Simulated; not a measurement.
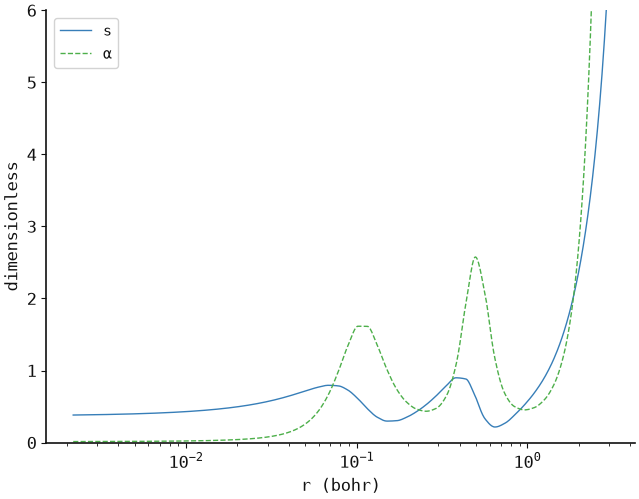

The vanadium ion V³⁺ in the configuration [Ar] 3d2. Level of theory: non-relativistic Kohn-Sham, PBE, spin-unpolarised, spherical densities, point nucleus. Computed with the in-house radial solver.

The plot shows the reduced density gradient s and the kinetic indicator α = (τ − τW)/τunif, the ingredients of GGAs and meta-GGAs.

Question: What does the plot show?

Answer: s starts near 0.38 at the inner end, has maxima between the shells at r = 0.068 bohr (0.79) and 0.38 bohr (0.90), and grows in the tail, to 6.5 at 3.0 bohr (off the top of the plot). α peaks at r = 0.10 bohr (1.6) and 0.50 bohr (2.6), where shells overlap, and is small where one s orbital dominates. In the tail α rises again, to 18.1 at the end, as it does where the highest occupied level has l > 0.

Run time: the run behind this took 0.07 s (wall time) on one thread (processor not recorded).
